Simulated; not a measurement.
# Monolayer 1T-TiSe₂: bands and energy distribution curves

A single sheet of 1T-TiSe₂, cut from the crystal (space group P3̄m1), with relaxed atoms (a = 3.536 Å in the plane). On the left, the states along lines of the zone; on the right, cuts at fixed wave vector, each scaled to its own maximum. Calculated with the PBE functional (a plane-wave cutoff of 420 eV and 12 × 12 × 1 k-points). Zero is the Fermi level.

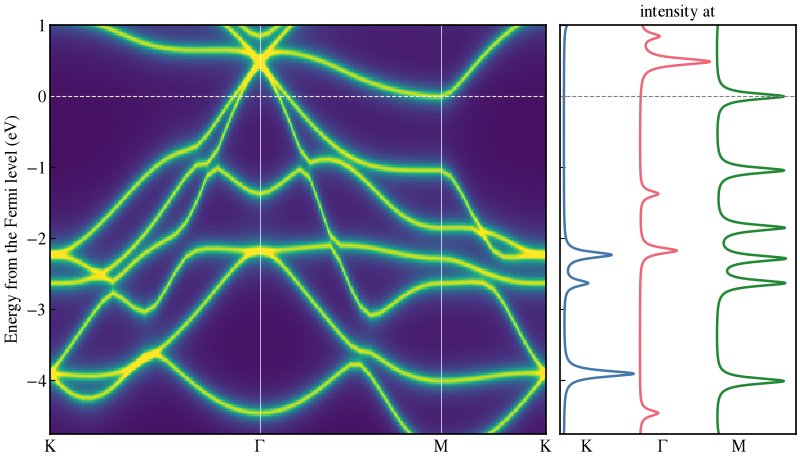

Bands cross the Fermi level on this path, so the sheet is a metal in this calculation. The curve at K has its uppermost filled peaks at −2.24, −2.63 and −3.91 eV.

For this picture levels are drawn 100 meV wide (full width at half height), and joined by number between the computed points, so a crossing can look like a narrow gap; bright means much weight. No photoemission matrix elements are included. Photoemission itself sees only the part below zero. The real material distorts into a charge-density wave below some temperature, which this small cell can't hold. Counted by oxidation states this would be a semiconductor: PBE makes gaps too small and may have closed this one, or nearly so. Spin–orbit coupling is left out.

Cost of the run (SCF, states at listed k-points, fields at the nuclei and DOS, PBE, TiSe2, 3 atoms, k-mesh 12×12×1, cutoff 420 eV): 3 s of wall time on 4 threads of AMD EPYC 9R14 (Zen 4), shared host.
